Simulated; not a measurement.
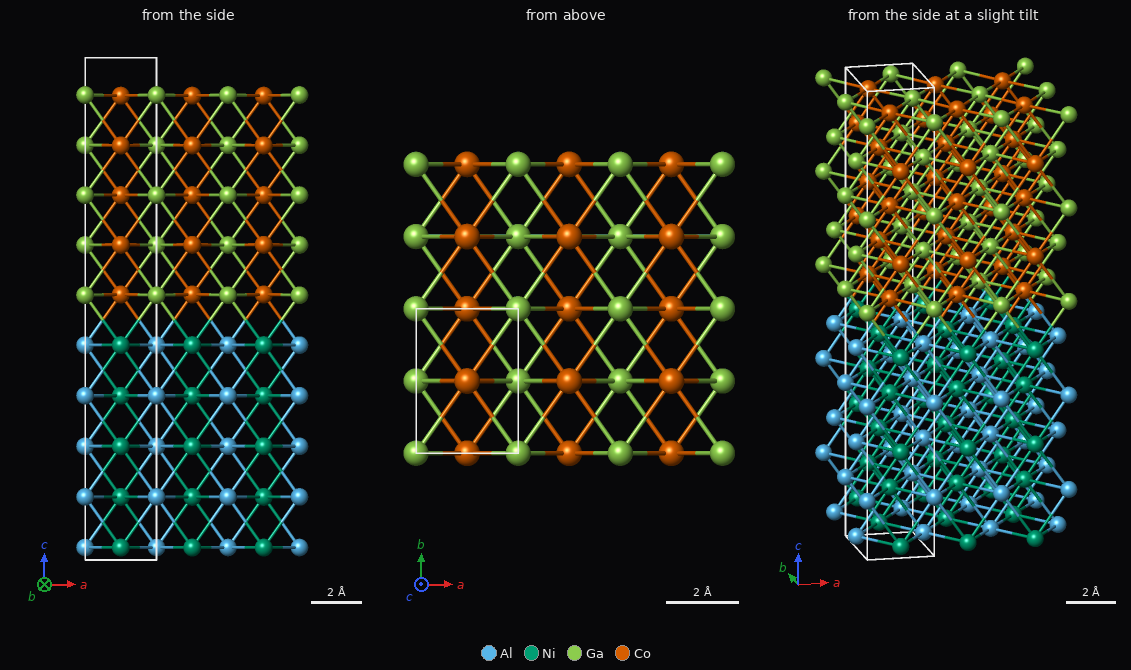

A ball-and-stick picture of a periodic stack of two materials, seen from the side, from above and from the side at a slight tilt; the box is the simulation cell in a reduced setting, and 3×2 cells are drawn in the plane (a layer on the cell's face shows at both ends).

Name the layers and the planes on which they meet.

Answer. AlNi (1 1 0) (Pm-3m, 10 atoms) and GaCo (1 1 0) (Pm-3m, 10 atoms).

Give the in-plane cell and the period of the stack.

Answer. The in-plane vectors are 2.86 and 4.05 Å long, those of AlNi, to which GaCo is strained; the stack repeats after 20.1 Å.

The atoms and the stacking vector were relaxed with the program, DFT PBEsol, scalar-relativistic, plane waves, PAW, the in-plane cell held. The two parents, named as they started, are listed structures, not always the stable forms, and thin layers can change their stacking on relaxation.

Time and hardware: the PBEsol cell relaxation behind this (20 atoms in its input) needed 3.5 min of wall time on 4 threads of Arm Neoverse V2, with a peak memory of 2.3 GiB. The host was shared with other jobs. The program was a development build.
